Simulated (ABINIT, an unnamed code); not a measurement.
# A GW chain in ABINIT: Mg2Si (Fm-3m), part 2 of 3

Aim: the G0W0 gap of Mg2Si (Fm-3m) on PBE, step by step.

ABINIT 10.8.3; PBE and many-body steps on it, plane waves. Known limits of the many-body steps: not at the basis limit; mesh may overstate the screening; coarse k mesh.

So far. Step 2 (Ground state): The gap is indirect, with the least direct gap 1.66 eV higher.

### Step 3. Bands along the symmetry lines

Level of this step: DFT, PBE, plane waves, norm-conserving pseudopotentials (ABINIT).

The cheap functional maps the bands first; the places of the edges decide which points the dearer methods must see.

Contents of run.abi:

```
acell 3*1.0 Angstrom
rprim 
  -0.000000000000 3.175000000000 3.175000000000
  3.175000000000 -0.000000000000 3.175000000000
  3.175000000000 3.175000000000 -0.000000000000
ntypat 2
znucl 12 14
natom 3
typat 1 1 2
xred 
  0.250000000000 0.250000000000 0.250000000000
  0.750000000000 0.750000000000 0.750000000000
  0.000000000000 0.000000000000 0.000000000000
pp_dirpath "pseudos"
pseudos "Mg.upf, Si.upf"
ecut 38
iscf -2
irdden 1
kptopt 0
nkpt 50
kpt 
  0.00000000 0.00000000 0.00000000
  0.06250000 0.00000000 0.06250000
  0.12500000 0.00000000 0.12500000
  0.18750000 0.00000000 0.18750000
  0.25000000 0.00000000 0.25000000
  0.31250000 0.00000000 0.31250000
  0.37500000 0.00000000 0.37500000
  0.43750000 0.00000000 0.43750000
  0.50000000 0.00000000 0.50000000
  0.51562500 0.03125000 0.51562500
  0.53125000 0.06250000 0.53125000
  0.54687500 0.09375000 0.54687500
  0.56250000 0.12500000 0.56250000
  0.57812500 0.15625000 0.57812500
  0.59375000 0.18750000 0.59375000
  0.60937500 0.21875000 0.60937500
  0.62500000 0.25000000 0.62500000
  0.37500000 0.37500000 0.75000000
  0.32812500 0.32812500 0.65625000
  0.28125000 0.28125000 0.56250000
  0.23437500 0.23437500 0.46875000
  0.18750000 0.18750000 0.37500000
  0.14062500 0.14062500 0.28125000
  0.09375000 0.09375000 0.18750000
  0.04687500 0.04687500 0.09375000
  0.00000000 0.00000000 0.00000000
  0.06250000 0.06250000 0.06250000
  0.12500000 0.12500000 0.12500000
  0.18750000 0.18750000 0.18750000
  0.25000000 0.25000000 0.25000000
  0.31250000 0.31250000 0.31250000
  0.37500000 0.37500000 0.37500000
  0.43750000 0.43750000 0.43750000
  0.50000000 0.50000000 0.50000000
  0.50000000 0.46875000 0.53125000
  0.50000000 0.43750000 0.56250000
  0.50000000 0.40625000 0.59375000
  0.50000000 0.37500000 0.62500000
  0.50000000 0.34375000 0.65625000
  0.50000000 0.31250000 0.68750000
  0.50000000 0.28125000 0.71875000
  0.50000000 0.25000000 0.75000000
  0.50000000 0.21875000 0.71875000
  0.50000000 0.18750000 0.68750000
  0.50000000 0.15625000 0.65625000
  0.50000000 0.12500000 0.62500000
  0.50000000 0.09375000 0.59375000
  0.50000000 0.06250000 0.56250000
  0.50000000 0.03125000 0.53125000
  0.50000000 0.00000000 0.50000000
istwfk *1
nband 19
nbdbuf 2
tolwfr 1e-08
nstep 40
prtwf 0
prtvol 0
indata_prefix "in"
outdata_prefix "out"
tmpdata_prefix "tmp"
```

The run is started by

```bash
$ OMP_NUM_THREADS=1 mpirun -n 4 abinit run.abi > log
```

Numbers of over 12 decimals in the logs are rounded to 6 here.

The log of the run:

```text
.Version 10.8.3 of ABINIT. v10.8.2 released Aug 2026.

 Symmetries : space group Fm -3 m (#225); Bravais cF (face-center cubic)
[... echo of the input left out ...]
== DATASET  1 ==================================================================
-   mpi_nproc: 4, omp_nthreads: 1 (-1 if OMP is not activated)

--- !DatasetInfo
iteration_state: {dtset: 1, }
dimensions: {natom: 3, nkpt: 50, mband: 19, nsppol: 1, nspinor: 1, nspden: 1, mpw: 4909, }
cutoff_energies: {ecut:  38.0, pawecutdg:  -1.0, }
electrons: {nelect:   2.40000000E+01, charge:   0.00000000E+00, occopt:   1.00000000E+00, tsmear:   1.00000000E-02, }

 Real(R)+Recip(G) space primitive vectors, cartesian coordinates (Bohr,Bohr^-1):
 R(1)=  0.0000000  5.9998804  5.9998804  G(1)= -0.0833350  0.0833350  0.0833350
 R(2)=  5.9998804  0.0000000  5.9998804  G(2)=  0.0833350 -0.0833350  0.0833350
 R(3)=  5.9998804  5.9998804  0.0000000  G(3)=  0.0833350  0.0833350 -0.0833350
 Unit cell volume ucvol=  4.3197418E+02 bohr^3
 Angles (23,13,12)=  6.00000000E+01  6.00000000E+01  6.00000000E+01 degrees

 getcut: wavevector=  0.0000  0.0000  0.0000  ngfft=  48  48  48
         ecut(hartree)=     38.000   => boxcut(ratio)=   2.03858

--- Pseudopotential description ------------------------------------------------
- Mg Generated using ONCVPSP code by D. R. Hamann
- 12.00000  10.00000  171031                  znucl, zion, pspdat
12 -101130 1 -1 1510                          pspcod,pspxc,lmax,lloc,mmax
     nproj     2     2     0
  pspatm : epsatm=    9.22893308
         --- l  ekb(1:nproj) -->
             0    2.250005   -0.808630
             1   -6.469357   -2.503313
 pspatm: atomic psp has been read  and splines computed

- Si Generated using ONCVPSP code by D. R. Hamann
- 14.00000   4.00000  171031                  znucl, zion, pspdat
12 -101130 2 -1 1510                          pspcod,pspxc,lmax,lloc,mmax
     nproj     2     2     2
  pspatm : epsatm=    9.34321561
         --- l  ekb(1:nproj) -->
             0    5.168965    0.829883
[...]
pspatm: atomic psp has been read  and splines computed

--------------------------------------------------------------------------------

================================================================================
 prteigrs : about to open file out_EIG
 Non-SCF case, kpt    1 (  0.00000  0.00000  0.00000), residuals and eigenvalues=
  2.82E-09  4.71E-09  7.72E-10  2.64E-09  5.81E-09  1.37E-09  3.16E-09  6.85E-09
  2.23E-09  1.63E-09  6.77E-09  5.27E-09  7.30E-09  1.52E-09  2.74E-09  3.07E-09
[...]
-2.6410E+00 -2.6409E+00 -1.4200E+00 -1.4200E+00 -1.4200E+00 -1.4195E+00
 -1.4195E+00 -1.4195E+00 -1.8403E-01  1.5113E-01  1.5113E-01  1.5113E-01
  2.1953E-01  2.4535E-01  2.4535E-01  2.4535E-01  3.5959E-01  3.5959E-01
  3.8915E-01
 Non-SCF case, kpt    2 (  0.06250  0.00000  0.06250), residuals and eigenvalues=
  2.61E-09  4.21E-09  2.08E-09  3.65E-09  3.04E-09  4.01E-09  5.77E-09  2.37E-09
[...]
3.9846E-01
 Non-SCF case, kpt    3 (  0.12500  0.00000  0.12500), residuals and eigenvalues=
[...]
4.2985E-01
[...]
Non-SCF case, kpt   49 (  0.50000  0.03125  0.53125), residuals and eigenvalues=
[...]
4.7995E-01
 Non-SCF case, kpt   50 (  0.50000  0.00000  0.50000), residuals and eigenvalues=
[...]
-1.4195E+00 -1.4194E+00 -1.1089E-01 -1.1992E-02  7.9562E-02  7.9562E-02
  1.5858E-01  1.6609E-01  4.4282E-01  4.4282E-01  4.6018E-01  4.6018E-01
  4.7538E-01

--- !ResultsGS
iteration_state: {dtset: 1, }
comment   : Summary of ground state results
lattice_vectors:
- [ -0.0000000,   5.9998804,   5.9998804, ]
- [  5.9998804,  -0.0000000,   5.9998804, ]
- [  5.9998804,   5.9998804,  -0.0000000, ]
lattice_lengths: [   8.48511,    8.48511,    8.48511, ]
lattice_angles: [ 60.000,  60.000,  60.000, ] # degrees, (23, 13, 12)
lattice_volume:   4.3197418E+02
convergence: {deltae:  0.000E+00, res2:  0.000E+00, residm:  9.983E-09, diffor:  0.000E+00, }
etotal    :  -1.23040071E+02
entropy   :   0.00000000E+00
fermie    :   1.51128634E-01
cartesian_stress_tensor: null
pressure_GPa: null
xred      :
- [  2.5000E-01,   2.5000E-01,   2.5000E-01, Mg]
- [  7.5000E-01,   7.5000E-01,   7.5000E-01, Mg]
- [  0.0000E+00,   0.0000E+00,   0.0000E+00, Si]
cartesian_forces: null
force_length_stats: {min: null, max: null, mean: null, }

 Integrated electronic density in atomic spheres:
 ------------------------------------------------
 Atom  Sphere_radius  Integrated_density
[...]
================================================================================

 ----iterations are completed or convergence reached----

 Mean square residual over all n,k,spin=   41.649E-10; max=  99.828E-10
 reduced coordinates (array xred) for    3 atoms
[...]
cartesian coordinates (angstrom) at end:
    1      1.587500     1.587500     1.587500
    2      4.762500     4.762500     4.762500
    3      0.000000     0.000000     0.000000
 length scales=  1.889726125908  1.889726125908  1.889726125908 bohr
              =  1.000000000000  1.000000000000  1.000000000000 angstroms
 prteigrs : about to open file out_EIG
 Eigenvalues (hartree) for nkpt=  50  k points:
 kpt#   1, nband= 19, wtk=  1.00000, kpt=  0.0000  0.0000  0.0000 (reduced coord)
[...]
kpt#   2, nband= 19, wtk=  1.00000, kpt=  0.0625  0.0000  0.0625 (reduced coord)
[...]
kpt#   3, nband= 19, wtk=  1.00000, kpt=  0.1250  0.0000  0.1250 (reduced coord)
[...]
kpt#  49, nband= 19, wtk=  1.00000, kpt=  0.5000  0.0313  0.5313 (reduced coord)
[...]
0.44354    0.46027    0.47995
 kpt#  50, nband= 19, wtk=  1.00000, kpt=  0.5000  0.0000  0.5000 (reduced coord)
  -2.64096   -2.64092   -1.42018   -1.42010   -1.42010   -1.41945   -1.41945   -1.41940
  -0.11089   -0.01199    0.07956    0.07956    0.15858    0.16609    0.44282    0.44282
   0.46018    0.46018    0.47538

== END DATASET(S) ==============================================================
================================================================================

 -outvars: echo values of variables after computation  --------
            nband          19
             nkpt          50
          spgroup         225
 [... the other variables as echoed above ...]

 Calculation completed.
```

This step gave:

* gap: 0.2027 eV
* k of the valence top: 0, 0, 0
* k of the conduction bottom: 0.5, 0, 0.5
* least direct gap: 1.861 eV

The gap is 0.203 eV, as in the run before at this level.

The electronic bands at the labelled points (eV, zero at the top of the highest filled band):

| point | band 9 | band 10 | band 11 | band 12 | band 13 | band 14 | band 15 | band 16 |
| --- | --- | --- | --- | --- | --- | --- | --- | --- |
| Γ | -9.12 | 0.00 | 0.00 | 0.00 | 1.86 | 2.56 | 2.56 | 2.56 |
| X | -7.13 | -4.44 | -1.95 | -1.95 | 0.20 | 0.41 | 7.94 | 7.94 |
| U | -7.15 | -4.01 | -3.44 | -1.63 | 0.70 | 2.98 | 5.86 | 6.08 |
| jump to K | -7.15 | -4.01 | -3.44 | -1.63 | 0.70 | 2.98 | 5.86 | 6.08 |
| Γ | -9.12 | 0.00 | 0.00 | 0.00 | 1.86 | 2.56 | 2.56 | 2.56 |
| L | -7.69 | -4.76 | -0.70 | -0.70 | 1.25 | 2.55 | 2.55 | 5.01 |
| W | -7.08 | -3.60 | -3.60 | -2.66 | 2.67 | 3.57 | 3.57 | 3.90 |
| X | -7.13 | -4.44 | -1.95 | -1.95 | 0.20 | 0.41 | 7.94 | 7.94 |

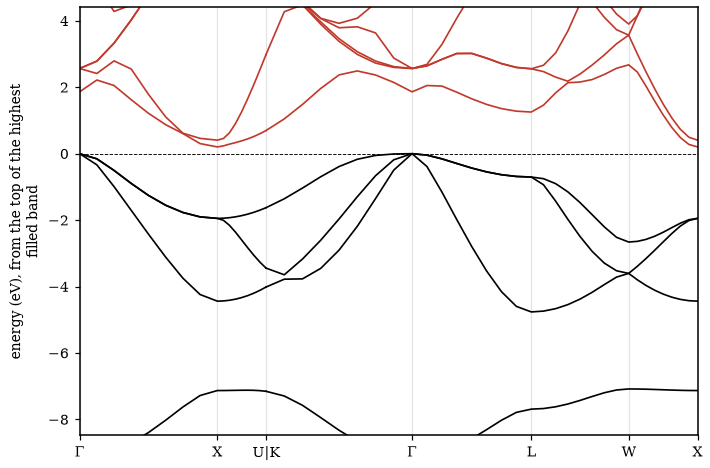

Electronic bands along the path; lines of filled and empty bands in two colours.

### Step 4. Empty states on the mesh, 4×4×4 mesh, 193 bands

The sums over transitions need many empty states on a uniform mesh; this step solves for them.

Contents of run.abi:

```
acell 3*1.0 Angstrom
rprim 
  -0.000000000000 3.175000000000 3.175000000000
  3.175000000000 -0.000000000000 3.175000000000
  3.175000000000 3.175000000000 -0.000000000000
ntypat 2
znucl 12 14
natom 3
typat 1 1 2
xred 
  0.250000000000 0.250000000000 0.250000000000
  0.750000000000 0.750000000000 0.750000000000
  0.000000000000 0.000000000000 0.000000000000
pp_dirpath "pseudos"
pseudos "Mg.upf, Si.upf"
ecut 38
ngkpt 4 4 4
nshiftk 1
shiftk 0 0 0
kptopt 1
chksymbreak 0
irdden 1
istwfk *1
nband 193
prtvol 0
optdriver 6
gwr_task "HDIAGO"
paral_kgb 0
occopt 1
indata_prefix "in"
outdata_prefix "out"
tmpdata_prefix "tmp"
```

The log of the run:

```text
[banner, memory and clock lines left out]
.Version 10.8.3 of ABINIT. v10.8.2 released Aug 2026.

 Symmetries : space group Fm -3 m (#225); Bravais cF (face-center cubic)
[... echo of the input left out ...]
== DATASET  1 ==================================================================
-   mpi_nproc: 4, omp_nthreads: 1 (-1 if OMP is not activated)

--- !DatasetInfo
iteration_state: {dtset: 1, }
dimensions: {natom: 3, nkpt: 8, mband: 193, nsppol: 1, nspinor: 1, nspden: 1, mpw: 4909, }
cutoff_energies: {ecut:  38.0, pawecutdg:  -1.0, }
electrons: {nelect:   2.40000000E+01, charge:   0.00000000E+00, occopt:   1.00000000E+00, tsmear:   1.00000000E-02, }

.Using double precision arithmetic; gwpc =  8

- Reading GS density from: in_DEN

--- Pseudopotential description ------------------------------------------------
- Mg Generated using ONCVPSP code by D. R. Hamann
- 12.00000  10.00000  171031                  znucl, zion, pspdat
12 -101130 1 -1 1510                          pspcod,pspxc,lmax,lloc,mmax
     nproj     2     2     0
  pspatm : epsatm=    9.22893308
         --- l  ekb(1:nproj) -->
             0    2.250005   -0.808630
             1   -6.469357   -2.503313
 pspatm: atomic psp has been read  and splines computed

- Si Generated using ONCVPSP code by D. R. Hamann
- 14.00000   4.00000  171031                  znucl, zion, pspdat
12 -101130 2 -1 1510                          pspcod,pspxc,lmax,lloc,mmax
     nproj     2     2     2
  pspatm : epsatm=    9.34321561
         --- l  ekb(1:nproj) -->
             0    5.168965    0.829883
             1    2.571282    0.578307
             2   -2.427311   -0.488097
 pspatm: atomic psp has been read  and splines computed

   6.67225963E+02                                ecore*ucvol(ha*bohr**3)

 Total charge density [el/Bohr^3]
)     Maximum=    3.3929E+00  at reduced coord.    0.7292    0.7708    0.7917
)     Minimum=    1.5886E-03  at reduced coord.    0.0000    0.0000    0.0000
   Integrated=    2.4000E+01

 === KS gaps after direct diagonalization ===
 Indirect band gap semiconductor
 Fundamental gap:     0.203 (eV)
   VBM:     4.112 (eV) at k: [ 0.0000E+00,  0.0000E+00,  0.0000E+00]
   CBM:     4.315 (eV) at k: [ 5.0000E-01,  5.0000E-01,  0.0000E+00]
 Direct gap:         1.861 (eV) at k: [ 0.0000E+00,  0.0000E+00,  0.0000E+00]

== END DATASET(S) ==============================================================

 -outvars: echo values of variables after computation  --------
           etotal      0.0000000000E+00
            nband         193
             nkpt           8
          spgroup         225
 [... the other variables as echoed above ...]

 Calculation completed.
```

Hardware: 4 MPI ranks.

This step gave:

```yaml
gap: 0.2028 eV
k_of_the_valence_top: 0, 0, 0
k_of_the_conduction_bottom: 0.5, 0.5, 0
least_direct_gap: 1.861 eV
k_points_computed: 8
lowest_point_of_the_top_converged_band_above_the_valence_top: 101.1832 eV
```

On this mesh the gap is 0.203 eV.

### Step 5. Screening, 4×4×4 mesh, 185 bands, screening to 179.6 eV

The RPA dielectric matrix is built and inverted for each q.

This step: RPA screening on PBE, plane waves, norm-conserving pseudopotentials.

Changes to run.abi since step 4:

```diff
@@ -21,10 +21,11 @@
 chksymbreak 0
-irdden 1
 istwfk *1
-nband 193
-prtvol 0
-optdriver 6
-gwr_task "HDIAGO"
-paral_kgb 0
 occopt 1
+irdwfk 1
+optdriver 3
+nband 185
+ecuteps 6.6
+inclvkb 2
+awtr 1
+symchi 1
 indata_prefix "in"
```

The log of the run:

```text
.Version 10.8.3 of ABINIT. v10.8.2 released Aug 2026.

 Symmetries : space group Fm -3 m (#225); Bravais cF (face-center cubic)
[... echo of the input left out ...]
== DATASET  1 ==================================================================
-   mpi_nproc: 4, omp_nthreads: 1 (-1 if OMP is not activated)

--- !DatasetInfo
iteration_state: {dtset: 1, }
dimensions: {natom: 3, nkpt: 8, mband: 185, nsppol: 1, nspinor: 1, nspden: 1, mpw: 4909, }
cutoff_energies: {ecut:  38.0, pawecutdg:  -1.0, }
electrons: {nelect:   2.40000000E+01, charge:   0.00000000E+00, occopt:   1.00000000E+00, tsmear:   1.00000000E-02, }

 SCREENING: Calculation of the susceptibility and dielectric matrices

 Based on a program developped by R.W. Godby, V. Olevano, G. Onida, and L. Reining.
 Incorporated in ABINIT by V. Olevano, G.-M. Rignanese, and M. Torrent.
.Using double precision arithmetic ; gwpc =  8

[... cell and pseudopotentials left out ...]
--------------------------------------------------------------------------------

 ==== K-mesh for the wavefunctions ====
 Number of points in the irreducible wedge :     8
[... list of points left out ...]
 Together with 48 symmetry operations and time-reversal symmetry
 yields    64 points in the full Brillouin Zone.

 ==== Q-mesh for the screening function ====
 Number of points in the irreducible wedge :     8
[... list of points left out ...]
 Together with 48 symmetry operations and time-reversal symmetry
 yields    64 points in the full Brillouin Zone.

 setmesh: FFT mesh size selected  =    36x   36x   36
          total number of points  =        46656

 vcoul_init : cutoff-mode = AUXILIARY_FUNCTION
 q-points for optical limit:   1
     1)      0.000010    0.000020    0.000030

- screening: taking advantage of time-reversal symmetry
- Maximum band index for partially occupied states nbvw = 12
- Remaining bands to be divided among processors   nbcw = 173
- Number of bands treated by each node ~43

 Number of electrons calculated from density =   24.0000; Expected =   24.0000
 average of density, n =  0.055559
 r_s =    1.6257
 omega_plasma =   22.7370 [eV]

 calculating chi0 at frequencies [eV] :
  1    0.000000E+00    0.000000E+00
  2    0.000000E+00    2.273696E+01

--------------------------------------------------------------------------------
  q-point number  1        q = ( 0.000000, 0.000000, 0.000000) [r.l.u.]
--------------------------------------------------------------------------------
[... chi0 elements left out ...]
 For q-point:  0.000010 0.000020 0.000030
  dielectric constant =  27.7202
  dielectric constant without local fields =  31.6014

  Average fulfillment of the sum rule on Im[epsilon] for q-point    1 :     66.52  [%]
[... wings left out ...]
  q-point number  2        q = ( 0.250000, 0.000000, 0.000000) [r.l.u.]
--------------------------------------------------------------------------------
[... chi0 elements left out ...]
  Average fulfillment of the sum rule on Im[epsilon] for q-point    2 :     72.28  [%]

 [... 6 further q-points ...]
```

Hardware: 4 MPI ranks.

Numbers from this step:

```
ε∞ with local fields, on this mesh, along the program's q direction : 27.72
the same without local fields                                       : 31.60
plasma frequency                                                    : 22.74 eV
plane waves in the screening matrix                                 : 339
```

Local fields lower ε∞ by 12 %.

[end of part 2 of 3]

[Paths, hosts, dates, memory and timing lines, banners, echoed tables and standing remarks are left out of the program output.]

[Logs are printed without paths, hosts, clocks, repeated set-up lines and the standing remarks that a program may print on its own settings, such as how far it seeks lower states.]

[Runs of the session that timed out or met a known fault of the program may be left out.]

[Hosts, paths, dates, database ids (printed as entryN), source tags and the programs' standing remarks are cut or masked in the printed files.]

[G0W0 gaps are taken among the corrected bands and points alone; a level outside them can change the order at an edge.]

[Where the unnamed code stands beside ABINIT at settings called matched, ABINIT's density can come from a denser mesh and the files from another edition; pairs whose starting gaps differed by over 0.03 eV were left out, so agreement reads better than it is.]
